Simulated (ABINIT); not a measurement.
# BeSe (F-43m): G0W0 in ABINIT against the wavefunction cutoff in GW, part 2 of 2

How does the gap of BeSe (F-43m) converge in the wavefunction cutoff in GW?

ABINIT 10.8.3; PBE and many-body steps on it, plane waves. Known limits of the many-body steps: not at the basis limit; exchange with frozen shells missing; no spin-orbit coupling; coarse k mesh.

So far. Step 2 (Screening, 4×4×4 mesh, 28 bands, screening to 106.1 eV): Local fields lower ε∞ by 13 %. On a Γ-centred mesh this coarse the value itself is usually too large, while a short band sum pulls it down. Step 5 (19.5 Ha): The gap on the mesh goes from 2.54 eV to 4.22 eV, a correction of +1.68 eV.

The database entry behind the starting cell differs from later determinations by our own check (about 1.3 % short), so it need not match the best structure at ambient conditions.

**6. Screening, 4×4×4 mesh, 28 bands, screening to 106.1 eV**

This step: RPA screening on PBE, plane waves, norm-conserving pseudopotentials.

Contents of run.abi:

```
acell 3*1.0 Angstrom
rprim 
  -0.000000000000 2.535000000000 2.535000000000
  2.535000000000 0.000000000000 2.535000000000
  2.535000000000 2.535000000000 -0.000000000000
ntypat 2
znucl 4 34
natom 2
typat 1 2
xred 
  0.000000000000 0.000000000000 0.000000000000
  0.250000000000 0.250000000000 0.250000000000
pp_dirpath "pseudos"
pseudos "Be.upf, Se.upf"
ecut 39
ngkpt 4 4 4
nshiftk 1
shiftk 0 0 0
kptopt 1
chksymbreak 0
istwfk *1
occopt 1
irdwfk 1
optdriver 3
nband 28
ecuteps 3.9
inclvkb 2
awtr 1
symchi 1
ecutwfn 29.2
indata_prefix "in"
outdata_prefix "out"
tmpdata_prefix "tmp"
```

Command:

```console
OMP_NUM_THREADS=1 mpirun -n 4 abinit run.abi > log
```

The log of the run:

```text
.Version 10.8.3 of ABINIT. v10.8.2 released Aug 2026.

 Symmetries : space group F-4 3 m (#216); Bravais cF (face-center cubic)
[... echo of the input left out ...]
== DATASET  1 ==================================================================
-   mpi_nproc: 4, omp_nthreads: 1 (-1 if OMP is not activated)

--- !DatasetInfo
iteration_state: {dtset: 1, }
dimensions: {natom: 2, nkpt: 8, mband: 28, nsppol: 1, nspinor: 1, nspden: 1, mpw: 1676, }
cutoff_energies: {ecut:  29.2, pawecutdg:  -1.0, }
[...]
--------------------------------------------------------------------------------
[... chi0 elements left out ...]
 For q-point:  0.000010 0.000020 0.000030
  dielectric constant =   6.9229
  dielectric constant without local fields =   7.9108

  Average fulfillment of the sum rule on Im[epsilon] for q-point    1 :     27.80  [%]
[... wings left out ...]
  q-point number  2        q = ( 0.250000, 0.000000, 0.000000) [r.l.u.]
--------------------------------------------------------------------------------
[... chi0 elements left out ...]
  Average fulfillment of the sum rule on Im[epsilon] for q-point    2 :     43.40  [%]

 [... 6 further q-points ...]
```

It took 6.2 s on 4 MPI ranks of Arm Neoverse N1, shared host; peak memory 0.37 GiB.

Numbers from this step:

```yaml
eps_infinity_with_local_fields_on_this_mesh_along_the_program_s_q_direction: 6.923
the_same_without_local_fields: 7.911
plasma_frequency: 29.09 eV
plane_waves_in_the_screening_matrix: 65
```

**7. 29.2 Ha**

This step: G0W0 on PBE, plane waves, norm-conserving pseudopotentials.

run.abi: that of step 6 with these lines changed.

```diff
@@ -23,8 +23,17 @@
 irdwfk 1
-optdriver 3
+optdriver 4
 nband 28
+gwcalctyp 0
+ecutsigx 29.2
+symsigma 1
+nkptgw 2
+kptgw 
+  0.0000000000 0.0000000000 0.0000000000
+  0.5000000000 0.5000000000 0.0000000000
+bdgw 
+  8 14
+  9 12
 ecuteps 3.9
-inclvkb 2
-awtr 1
-symchi 1
+irdscr 1
+ppmodel 1
 ecutwfn 29.2
```

The log of the run:

```text
.Version 10.8.3 of ABINIT. v10.8.2 released Aug 2026.

 Symmetries : space group F-4 3 m (#216); Bravais cF (face-center cubic)
[... echo of the input left out ...]
== DATASET  1 ==================================================================
-   mpi_nproc: 4, omp_nthreads: 1 (-1 if OMP is not activated)

--- !DatasetInfo
iteration_state: {dtset: 1, }
dimensions: {natom: 2, nkpt: 8, mband: 28, nsppol: 1, nspinor: 1, nspden: 1, mpw: 1676, }
cutoff_energies: {ecut:  29.2, pawecutdg:  -1.0, }
[...]
Band     E0 <VxcDFT>   SigX SigC(E0)      Z dSigC/dE  Sig(E)    E-E0       E
[...]
11   6.631  -9.437  -5.252  -3.366   0.831  -0.203  -8.757   0.680   7.312
       12   8.295 -10.253  -5.570  -3.467   0.826  -0.210  -9.248   1.005   9.299

== END DATASET(S) ==============================================================
================================================================================

 -outvars: echo values of variables after computation  --------
           etotal      0.0000000000E+00
            nband          28
             nkpt           8
          spgroup         216
 [... the other variables as echoed above ...]

 Calculation completed.
```

Wall time 3.5 s (4 MPI ranks); peak memory 0.41 GiB; 14 s of CPU time.

Numbers from this step:

```
G0W0 gap on the points computed              : 4.221 eV
starting gap on the mesh                     : 2.536 eV
k of the valence top                         : 0, 0, 0
k of the conduction bottom                   : 0.5, 0.5, 0
least direct G0W0 gap on the computed points : 6.427 eV
```

Against the run before, the gap moves by +0.000 eV.

**8. Screening, 4×4×4 mesh, 28 bands, screening to 106.1 eV**

This step: RPA screening on PBE, plane waves, norm-conserving pseudopotentials.

run.abi: that of step 7 with these lines changed.

```diff
@@ -23,18 +23,8 @@
 irdwfk 1
-optdriver 4
+optdriver 3
 nband 28
-gwcalctyp 0
-ecutsigx 29.2
-symsigma 1
-nkptgw 2
-kptgw 
-  0.0000000000 0.0000000000 0.0000000000
-  0.5000000000 0.5000000000 0.0000000000
-bdgw 
-  8 14
-  9 12
 ecuteps 3.9
-irdscr 1
-ppmodel 1
-ecutwfn 29.2
+inclvkb 2
+awtr 1
+symchi 1
 indata_prefix "in"
```

The log of the run:

```text
.Version 10.8.3 of ABINIT. v10.8.2 released Aug 2026.

 Symmetries : space group F-4 3 m (#216); Bravais cF (face-center cubic)
[... echo of the input left out ...]
== DATASET  1 ==================================================================
-   mpi_nproc: 4, omp_nthreads: 1 (-1 if OMP is not activated)

--- !DatasetInfo
iteration_state: {dtset: 1, }
dimensions: {natom: 2, nkpt: 8, mband: 28, nsppol: 1, nspinor: 1, nspden: 1, mpw: 2637, }
cutoff_energies: {ecut:  39.0, pawecutdg:  -1.0, }
[...]
--------------------------------------------------------------------------------
[... chi0 elements left out ...]
 For q-point:  0.000010 0.000020 0.000030
  dielectric constant =   6.9100
  dielectric constant without local fields =   7.8941

  Average fulfillment of the sum rule on Im[epsilon] for q-point    1 :     27.82  [%]
[... wings left out ...]
  q-point number  2        q = ( 0.250000, 0.000000, 0.000000) [r.l.u.]
--------------------------------------------------------------------------------
[... chi0 elements left out ...]
  Average fulfillment of the sum rule on Im[epsilon] for q-point    2 :     43.40  [%]

 [... 6 further q-points ...]
```

Elapsed: 6.8 s, on 4 MPI ranks; peak memory 0.41 GiB.

This step gave:

| Item | Value |
| --- | --- |
| ε∞ with local fields, on this mesh, along the program's q direction | 6.91 |
| the same without local fields | 7.894 |
| plasma frequency | 29.09 eV |
| plane waves in the screening matrix | 65 |

**9. 39 Ha**

This step: G0W0 on PBE, plane waves, norm-conserving pseudopotentials.

run.abi: that of step 8 with these lines changed.

```diff
@@ -23,8 +23,17 @@
 irdwfk 1
-optdriver 3
+optdriver 4
 nband 28
+gwcalctyp 0
+ecutsigx 39
+symsigma 1
+nkptgw 2
+kptgw 
+  0.0000000000 0.0000000000 0.0000000000
+  0.5000000000 0.5000000000 0.0000000000
+bdgw 
+  8 14
+  9 12
 ecuteps 3.9
-inclvkb 2
-awtr 1
-symchi 1
+irdscr 1
+ppmodel 1
 indata_prefix "in"
```

The log of the run:

```text
.Version 10.8.3 of ABINIT. v10.8.2 released Aug 2026.

 Symmetries : space group F-4 3 m (#216); Bravais cF (face-center cubic)
[... echo of the input left out ...]
== DATASET  1 ==================================================================
-   mpi_nproc: 4, omp_nthreads: 1 (-1 if OMP is not activated)

--- !DatasetInfo
iteration_state: {dtset: 1, }
dimensions: {natom: 2, nkpt: 8, mband: 28, nsppol: 1, nspinor: 1, nspden: 1, mpw: 2637, }
cutoff_energies: {ecut:  39.0, pawecutdg:  -1.0, }
[...]
Band     E0 <VxcDFT>   SigX SigC(E0)      Z dSigC/dE  Sig(E)    E-E0       E
[...]
11   6.631  -9.438  -5.262  -3.366   0.831  -0.203  -8.765   0.673   7.305
       12   8.295 -10.266  -5.601  -3.467   0.826  -0.210  -9.276   0.990   9.285

== END DATASET(S) ==============================================================
================================================================================

 -outvars: echo values of variables after computation  --------
           etotal      0.0000000000E+00
            nband          28
             nkpt           8
          spgroup         216
 [... the other variables as echoed above ...]

 Calculation completed.
```

Elapsed: 3.9 s, on 4 MPI ranks; peak memory 0.51 GiB.

Numbers from this step:

```
G0W0 gap on the points computed              : 4.215 eV
starting gap on the mesh                     : 2.536 eV
k of the valence top                         : 0, 0, 0
k of the conduction bottom                   : 0.5, 0.5, 0
least direct G0W0 gap on the computed points : 6.429 eV
```

Against the run before, the gap moves by −0.006 eV.

**10. The runs together**

Times are wall times on 4 MPI ranks of Arm Neoverse N1, shared host, good to a factor of about two. A run's time includes the screening step that it read.

```csv
run,mesh,bands,screening cutoff (eV),DFT gap (eV),gap on the mesh (eV),direct (eV),ε∞ used,time
11.7 Ha,4×4×4,28,106.1,2.536,4.046,6.463,6.97,6.1 s
19.5 Ha,4×4×4,28,106.1,2.536,4.221,6.425,7.06,7 s
29.2 Ha,4×4×4,28,106.1,2.536,4.221,6.427,6.92,9.7 s
39 Ha,4×4×4,28,106.1,2.536,4.215,6.429,6.91,11 s
```

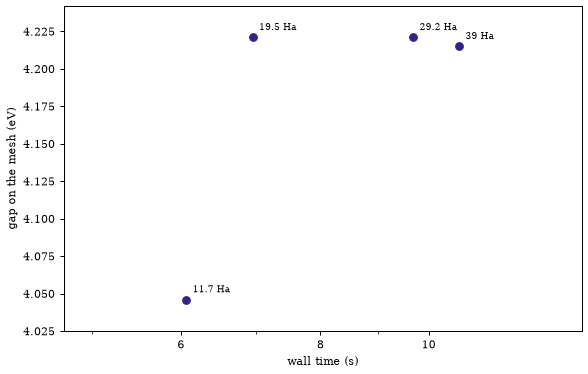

Result against wall time.

**11. What came out**

| Item | Value |
| --- | --- |
| 11.7 Ha | 4.046 eV |
| 19.5 Ha | 4.221 eV |
| 29.2 Ha | 4.221 eV |
| 39 Ha | 4.215 eV |
| known limits | not at the basis limit; exchange with frozen shells missing; no spin-orbit coupling; coarse k mesh |

What this shows: The setting moved: wavefunction cutoff in GW. From 11.7 Ha to 39 Ha the gap moves by +0.17 eV. It holds to 0.03 eV from 19.5 Ha on. Bands and screening cutoff are coupled, so a series along one setting does not show full convergence. The exchange cutoff follows the wavefunction cutoff here. Bands and cutoff are finite, so the gap is not at the basis limit. The miss can reach some tenths of an eV and take either sign; the mesh is an error of its own. In the G0W0 runs levels were corrected at 2 k points alone, so a gap called «on the mesh» is the least over those, and an edge elsewhere would be missed. The 4×4×4 mesh is coarse for this cell, which bears on the long-range parts of exchange and screening. The norm-conserving file of at least one element keeps a d shell over frozen s and p shells of the same row. Exchange with those shells is missing from the self-energy, an error of 0.3 to 0.9 eV in cases checked, whose sign depends on which edge lies on those atoms. The many-body steps are scalar-relativistic: spin-orbit coupling is not in them.

[Paths, hosts, dates, memory and timing lines, banners, echoed tables and standing remarks are left out of the program output.]

[Logs are printed without paths, hosts, clocks, repeated set-up lines and the standing remarks that a program may print on its own settings, such as how far it seeks lower states.]

[Runs of the session that timed out or met a known fault of the program may be left out.]

[Hosts, paths, dates, database ids (printed as entryN), source tags and the programs' standing remarks are cut or masked in the printed files.]

[G0W0 gaps are taken among the corrected bands and points alone; a level outside them can change the order at an edge.]

[Where the unnamed code stands beside ABINIT at settings called matched, ABINIT's density can come from a denser mesh and the files from another edition; pairs whose starting gaps differed by over 0.03 eV were left out, so agreement reads better than it is.]
